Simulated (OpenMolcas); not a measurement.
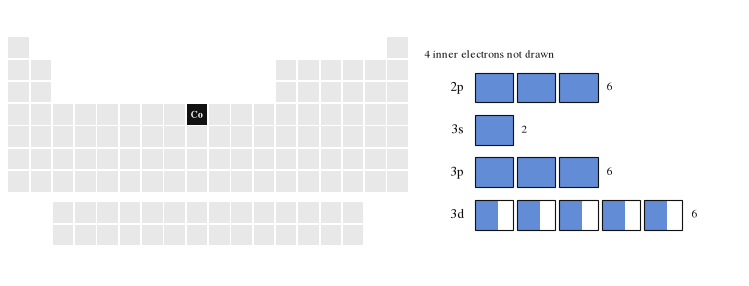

Left, the place of cobalt in the periodic table; right, the outer shells of the leading configuration of the lowest level: a box for each of the 2l + 1 orbitals, shaded by the share of the shell that is filled, with the electron count at the right.

Multiconfigurational calculation: Co³⁺ (part 1 of 2)

System: Co³⁺, among 8 point charges of −1.6 e at 1.96 Å, cube (Oh), whose field is part of the energies.
Method: state-averaged CASSCF, active space 6 electrons in the shell 3d, basis ANO-RCC-VDZP, DKH2 scalar Hamiltonian, spin-orbit coupling by RASSI with atomic mean-field integrals (OpenMolcas).

### The input
```
&GATEWAY
Coord
1

Co 0.0 0.0 0.0
Basis=ANO-RCC-VDZP
Group=XYZ
NoMove
AngMom=0.0 0.0 0.0
AMFI
XField
4 Angstrom 0
1.131607 1.131607 1.131607 -1.600000
1.131607 1.131607 -1.131607 -1.600000
1.131607 -1.131607 1.131607 -1.600000
1.131607 -1.131607 -1.131607 -1.600000
&SEWARD
&RASSCF
FileOrb=start.orb
Symmetry=1
Spin=5
nActEl=6 0 0
Inactive=3 6
Ras2=5 0
CIRoot=5 5 1
SDav=5
CIMx=300
Iter=120 100
PrWF=0.3
OrbListing=Nothing
MaxOrb=0
>>> COPY $Project.JobIph JOB001
&RASSCF
FileOrb=start.orb
Symmetry=1
Spin=3
nActEl=6 0 0
Inactive=3 6
Ras2=5 0
CIRoot=45 45 1
SDav=45
CIMx=300
Iter=120 100
PrWF=0.3
OrbListing=Nothing
MaxOrb=0
>>> COPY $Project.JobIph JOB002
&RASSCF
FileOrb=start.orb
Symmetry=1
Spin=1
nActEl=6 0 0
Inactive=3 6
Ras2=5 0
CIRoot=50 50 1
SDav=50
CIMx=300
Iter=120 100
PrWF=0.3
OrbListing=Nothing
MaxOrb=0
>>> COPY $Project.JobIph JOB003
&RASSI
NrOfJobIphs=3 5 45 50
1 2 3 4 5
1 2 3 4 5 6 7 8 9 10 11 12 13 14 15 16 17 18 19 20 21 22 23 24 25 26 27
28 29 30 31 32 33 34 35 36 37 38 39 40 41 42 43 44 45
1 2 3 4 5 6 7 8 9 10 11 12 13 14 15 16 17 18 19 20 21 22 23 24 25 26 27
28 29 30 31 32 33 34 35 36 37 38 39 40 41 42 43 44 45 46 47 48 49 50
IphNames
JOB001
JOB002
JOB003
EJob
SpinOrbit
DIPRint=1.0
SOCoupling=1000.0
Subsets=2
Property=9
'ANGMOM' 1 'ANGMOM' 2 'ANGMOM' 3 'MLTPL  1' 1 'MLTPL  1' 2 'MLTPL  1' 3
'AMFI' 1 'AMFI' 2 'AMFI' 3
SOProperty=3
'ANGMOM' 1 'ANGMOM' 2 'ANGMOM' 3
```

The file start.orb holds starting orbitals from an earlier step. A driver script formed the levels outside the program, from RASSI's spin-orbit matrix and the active-space energies, averaged over the components of each term or state.

Command:
```bash
OMP_NUM_THREADS=1 MOLCAS_MEM=1689 MOLCAS_PROJECT=a pymolcas a.inp > a.log  # once for each step of the input, in one work folder
```

### Log (extracts)
```
--- SEWARD ---
Basis set label: CO.ANO-RCC...5S4P2D1F.

      Electronic valence basis set:
      ------------------
      Associated Effective Charge  27.000000 au
      Associated Actual Charge     27.000000 au
      Nuclear Model: Point charge

      Shell  nPrim  nBasis  Cartesian Spherical Contaminant
         s      21       5        X
         p      15       4        X
         d      10       2                 X
         f       6       1                 X
                  Relativistic Douglas-Kroll-Hess integrals:
                    - DKH order of Hamiltonian: 2
                    - DKH order of Properties : 0
                  Atomic mean-field integrals
--- RASSCF ---
Wave function specifications:
      -----------------------------

      Number of closed shell electrons          18
      Number of electrons in active shells       6
      Max number of holes in RAS1 space          0
      Max nr of electrons in RAS3 space          0
      Number of inactive orbitals                9
      Number of active orbitals                  5
      Number of secondary orbitals              20
      Spin quantum number                      2.0
      State symmetry                             1
Orbital specifications:
      -----------------------

      Symmetry species                           1   2
                                                ag  au
      Frozen orbitals                            0   0
      Inactive orbitals                          3   6
      Active orbitals                            5   0
      RAS1 orbitals                              0   0
      RAS2 orbitals                              5   0
      RAS3 orbitals                              0   0
      Secondary orbitals                         7  13
      Deleted orbitals                           0   0
      Number of basis functions                 15  19
      Number of CSFs                             5
      Number of root(s) required                 5
      Iter CI   SX   CI       RASSCF       Energy    max ROT     max BLB   max BLB  Level Ln srch  Step   QN
          iter iter root      energy       change     param      element    value   shift minimum  type update
 Nr of preliminary CI iterations:   1
      Total energies have been shifted. Add                -1000.00 au
        1   1    5    0  -399.88604041    0.00E+00  -1.50E-01*   5  12 1  4.83E-01*  0.41   0.00    SX    NO
        2   1    5    0  -400.18718269   -3.01E-01* -2.96E-02    4  10 2  2.87E-01*  0.83   0.00    SX    NO
        3   1    5    0  -400.21284152   -2.57E-02*  1.28E-02    5  12 1  3.75E-02*  0.71   0.00    SX    NO
        4   1    5    0  -400.21466360   -1.82E-03*  2.86E-03    6  12 2  2.33E-02*  0.74   0.00    SX    NO
        5   1    4    0  -400.21484209   -1.78E-04* -9.60E-04    4  11 1  3.65E-03*  0.73   0.80    QN   YES
        6   1    4    0  -400.21485964   -1.75E-05* -2.26E-04    4  11 1  5.83E-04*  0.74   1.10    QN   YES
        7   1    4    0  -400.21486022   -5.84E-07*  4.78E-05    5  11 2  1.50E-04*  0.74   1.21    QN   YES
        8   1    3    0  -400.21486025   -3.13E-08*  1.16E-05    8  15 1 -3.03E-05   0.74   1.08    QN   YES
        9   1    3    0  -400.21486025   -9.23E-10   4.54E-06    6  12 2 -8.28E-06   0.74   1.36    QN   YES
      Convergence after  9 iterations
       10   1    3    0  -400.21486025   -1.06E-10   4.54E-06    5   8 2  1.20E-06   0.74   1.36    QN   YES
      Natural orbitals and occupation numbers for root  1
      sym 1:   1.000000   1.000000   1.000000   1.000000   2.000000
      Natural orbitals and occupation numbers for root  2
      sym 1:   1.000000   1.000000   2.000000   1.000000   1.000000
      Natural orbitals and occupation numbers for root  3
      sym 1:   1.000000   1.000000   2.000000   1.000000   1.000000
::    RASSCF root number  1 Total energy:  -1400.22324825
::    RASSCF root number  2 Total energy:  -1400.22324825
::    RASSCF root number  3 Total energy:  -1400.20926826
::    RASSCF root number  4 Total energy:  -1400.20926826
::    RASSCF root number  5 Total energy:  -1400.20926826
--- RASSCF ---
Wave function specifications:
      -----------------------------

      Number of closed shell electrons          18
      Number of electrons in active shells       6
      Max number of holes in RAS1 space          0
      Max nr of electrons in RAS3 space          0
      Number of inactive orbitals                9
      Number of active orbitals                  5
      Number of secondary orbitals              20
      Spin quantum number                      1.0
      State symmetry                             1
Orbital specifications:
      -----------------------

      Symmetry species                           1   2
                                                ag  au
      Frozen orbitals                            0   0
      Inactive orbitals                          3   6
      Active orbitals                            5   0
      RAS1 orbitals                              0   0
      RAS2 orbitals                              5   0
      RAS3 orbitals                              0   0
      Secondary orbitals                         7  13
      Deleted orbitals                           0   0
      Number of basis functions                 15  19
      Number of CSFs                            45
      Number of root(s) required                45
      Iter CI   SX   CI       RASSCF       Energy    max ROT     max BLB   max BLB  Level Ln srch  Step   QN
          iter iter root      energy       change     param      element    value   shift minimum  type update
 Nr of preliminary CI iterations:   1
      Total energies have been shifted. Add                -1000.00 au
        1   1    3    0  -400.03573223    0.00E+00   7.41E-03    4  11 1 -2.16E-02*  0.73   0.00    SX    NO
        2   1    5    0  -400.03647671   -7.44E-04* -1.18E-03    6  10 2 -1.51E-02*  0.72   0.00    SX    NO
        3   1    4    0  -400.03654412   -6.74E-05*  7.07E-04    8  15 1 -1.97E-03*  0.72   0.00    SX    NO
        4   1    4    0  -400.03655047   -6.35E-06*  1.07E-04    6  10 2 -1.38E-03*  0.72   0.00    SX    NO
        5   1    4    0  -400.03655107   -6.02E-07*  6.09E-05    8  15 1 -1.96E-04*  0.72   0.91    QN   YES
        6   1    3    0  -400.03655113   -6.21E-08*  1.25E-05    8  15 1 -3.06E-05   0.72   1.18    QN   YES
        7   1    3    0  -400.03655114   -1.64E-09  -5.76E-07    8  15 1 -1.40E-06   0.72   1.01    QN   YES
      Convergence after  7 iterations
        8   1    3    0  -400.03655114   -2.96E-12  -5.76E-07    4  11 1  5.62E-07   0.72   1.01    QN   YES
      Natural orbitals and occupation numbers for root  1
      sym 1:   0.484007   1.673161   1.832665   1.005383   1.004784
      Natural orbitals and occupation numbers for root  2
      sym 1:   1.827102   0.481275   1.680819   1.007660   1.003145
      Natural orbitals and occupation numbers for root  3
      sym 1:   0.481573   1.679904   1.827777   1.007958   1.002788
::    RASSCF root number  1 Total energy:  -1400.10923725
::    RASSCF root number  2 Total energy:  -1400.10923725
::    RASSCF root number  3 Total energy:  -1400.10923725
::    RASSCF root number  4 Total energy:  -1400.10443865
::    RASSCF root number  5 Total energy:  -1400.10443865
::    RASSCF root number  6 Total energy:  -1400.09763456
::    RASSCF root number  7 Total energy:  -1400.09763456
::    RASSCF root number  8 Total energy:  -1400.09763456
::    RASSCF root number  9 Total energy:  -1400.09628243
::    RASSCF root number 10 Total energy:  -1400.09628243
::    RASSCF root number 11 Total energy:  -1400.09628243
::    RASSCF root number 12 Total energy:  -1400.08764984
::    RASSCF root number 13 Total energy:  -1400.08764984
::    RASSCF root number 14 Total energy:  -1400.08764984
::    RASSCF root number 15 Total energy:  -1400.08583900
::    RASSCF root number 16 Total energy:  -1400.08088176
::    RASSCF root number 17 Total energy:  -1400.08088176
::    RASSCF root number 18 Total energy:  -1400.08088176
::    RASSCF root number 19 Total energy:  -1400.07508513
::    RASSCF root number 20 Total energy:  -1400.07189753
::    RASSCF root number 21 Total energy:  -1400.07189753
::    RASSCF root number 22 Total energy:  -1400.07189753
::    RASSCF root number 23 Total energy:  -1400.06926460
::    RASSCF root number 24 Total energy:  -1400.06926460
::    RASSCF root number 25 Total energy:  -1400.06864302
::    RASSCF root number 26 Total energy:  -1400.06864302
::    RASSCF root number 27 Total energy:  -1400.06864302
::    RASSCF root number 28 Total energy:  -1400.06102403
::    RASSCF root number 29 Total energy:  -1400.06102403
::    RASSCF root number 30 Total energy:  -1400.06102403
--- RASSCF ---
Wave function specifications:
      -----------------------------

      Number of closed shell electrons          18
      Number of electrons in active shells       6
      Max number of holes in RAS1 space          0
      Max nr of electrons in RAS3 space          0
      Number of inactive orbitals                9
      Number of active orbitals                  5
      Number of secondary orbitals              20
      Spin quantum number                      0.0
      State symmetry                             1
Orbital specifications:
      -----------------------

      Symmetry species                           1   2
                                                ag  au
      Frozen orbitals                            0   0
      Inactive orbitals                          3   6
      Active orbitals                            5   0
      RAS1 orbitals                              0   0
      RAS2 orbitals                              5   0
      RAS3 orbitals                              0   0
      Secondary orbitals                         7  13
      Deleted orbitals                           0   0
      Number of basis functions                 15  19
      Number of CSFs                            50
      Number of root(s) required                50
      Iter CI   SX   CI       RASSCF       Energy    max ROT     max BLB   max BLB  Level Ln srch  Step   QN
          iter iter root      energy       change     param      element    value   shift minimum  type update
 Nr of preliminary CI iterations:   1
      Total energies have been shifted. Add                -1000.00 au
        1   1    3    0  -399.94780537    0.00E+00   2.89E-03    4  11 1 -8.45E-03*  0.72   0.00    SX    NO
        2   1    5    0  -399.94799032   -1.85E-04*  5.86E-04    6  10 2 -7.52E-03*  0.71   0.00    SX    NO
        3   1    4    0  -399.94800739   -1.71E-05* -2.70E-04    4  11 1 -7.91E-04*  0.71   0.00    SX    NO
        4   1    4    0  -399.94800903   -1.63E-06* -5.43E-05    6  10 2 -7.00E-04*  0.71   0.00    SX    NO
        5   1    4    0  -399.94800918   -1.58E-07* -2.10E-05    4  11 1 -7.54E-05   0.71   0.89    QN   YES
        6   1    3    0  -399.94800920   -1.65E-08* -4.39E-06    6   7 2  1.10E-05   0.71   1.18    QN   YES
        7   1    2    0  -399.94800920   -4.96E-10  -1.65E-07    6   7 2  9.10E-07   0.71   1.01    QN   YES
      Convergence after  7 iterations
        8   1    2    0  -399.94800920   -9.09E-13  -1.65E-07    4  11 1  1.65E-07   0.71   1.01    QN   YES
      Natural orbitals and occupation numbers for root  1
      sym 1:   1.643717   1.136152   0.698842   1.727220   0.794069
      Natural orbitals and occupation numbers for root  2
      sym 1:   1.727220   0.616557   1.053867   1.643717   0.958640
      Natural orbitals and occupation numbers for root  3
      sym 1:   1.551103   0.972309   0.517582   1.921438   1.037569
::    RASSCF root number  1 Total energy:  -1400.05107259
::    RASSCF root number  2 Total energy:  -1400.05107259
::    RASSCF root number  3 Total energy:  -1400.05067762
::    RASSCF root number  4 Total energy:  -1400.05067762
::    RASSCF root number  5 Total energy:  -1400.05067762
::    RASSCF root number  6 Total energy:  -1400.04583537
::    RASSCF root number  7 Total energy:  -1400.04156683
::    RASSCF root number  8 Total energy:  -1400.04156683
::    RASSCF root number  9 Total energy:  -1400.04156683
::    RASSCF root number 10 Total energy:  -1400.04087211
::    RASSCF root number 11 Total energy:  -1400.03992095
::    RASSCF root number 12 Total energy:  -1400.03992095
::    RASSCF root number 13 Total energy:  -1400.03992095
::    RASSCF root number 14 Total energy:  -1400.03395455
::    RASSCF root number 15 Total energy:  -1400.03395455
::    RASSCF root number 16 Total energy:  -1400.03395455
::    RASSCF root number 17 Total energy:  -1400.02868548
::    RASSCF root number 18 Total energy:  -1400.02868548
::    RASSCF root number 19 Total energy:  -1400.02063598
::    RASSCF root number 20 Total energy:  -1400.02063598
::    RASSCF root number 21 Total energy:  -1400.02063598
::    RASSCF root number 22 Total energy:  -1400.01805008
::    RASSCF root number 23 Total energy:  -1399.99539583
::    RASSCF root number 24 Total energy:  -1399.99308994
::    RASSCF root number 25 Total energy:  -1399.99308994
::    RASSCF root number 26 Total energy:  -1399.98080186
::    RASSCF root number 27 Total energy:  -1399.98080186
::    RASSCF root number 28 Total energy:  -1399.98080186
::    RASSCF root number 29 Total energy:  -1399.95038448
::    RASSCF root number 30 Total energy:  -1399.95038448
```

(Continued in part 2.) Outcome of the run: converged.

Cost: the OpenMolcas run behind this took 19 s on one thread of Arm Neoverse V2. The host was shared with other jobs.
